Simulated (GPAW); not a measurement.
# Birefringence of GaS

GaS, hexagonal, space group P6₃/mmc (No. 194), a = 3.585 Å and c = 15.500 Å. The run used LDA in GPAW, in the random-phase approximation with local fields, on a mesh of 12 × 12 × 6 k-points.

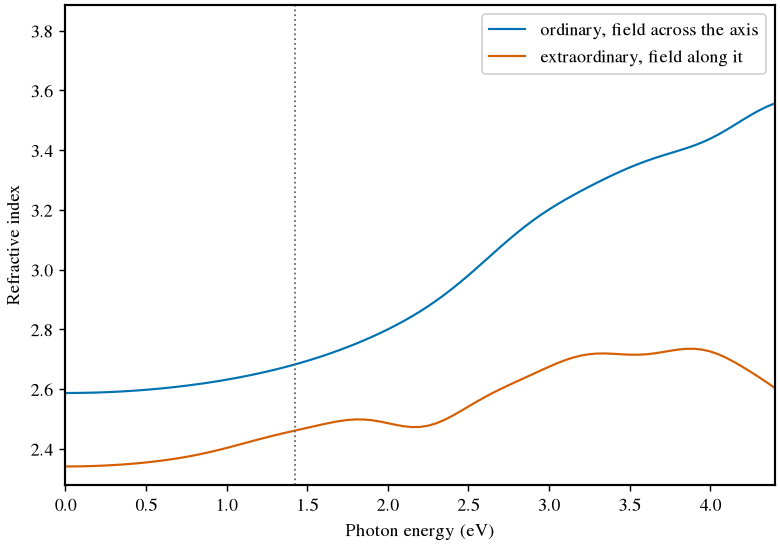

| photon energy (eV) | ordinary | extraordinary | difference |
| --- | --- | --- | --- |
| 0 | 2.587 | 2.341 | −0.246 |
| 1 | 2.632 | 2.403 | −0.229 |

In this calculation the crystal is optically negative below the gap: light polarised along the optic axis sees the lower index, and the difference far below the gap is −0.246. At 1.3 eV, just below the smallest vertical gap on the mesh of 1.43 eV, it is −0.220. The dotted line marks that gap.

Weak waves in the curves can still stem from the k-mesh. Excitons, which would raise the index near the gap, are left out. LDA as a rule gives too small a gap, and with it too large a refractive index.

Measured cost of this study's runs, whether or not they are used above (GPAW, LDA, GaS, 8 atoms, cutoff 450 eV), all on 1 thread of Arm Neoverse V1, shared host:

| run | k-mesh | local-field cutoff | wall time |
| --- | --- | --- | --- |
| SCF | 9×9×2 | – | 43 s |
| states at fixed density | 12×12×6 | – | 19 min |
| dielectric function | 12×12×6 | 60 eV | 2.5 min |

Each time is that of one step. Some steps read the files of earlier runs, which need not all be listed here.
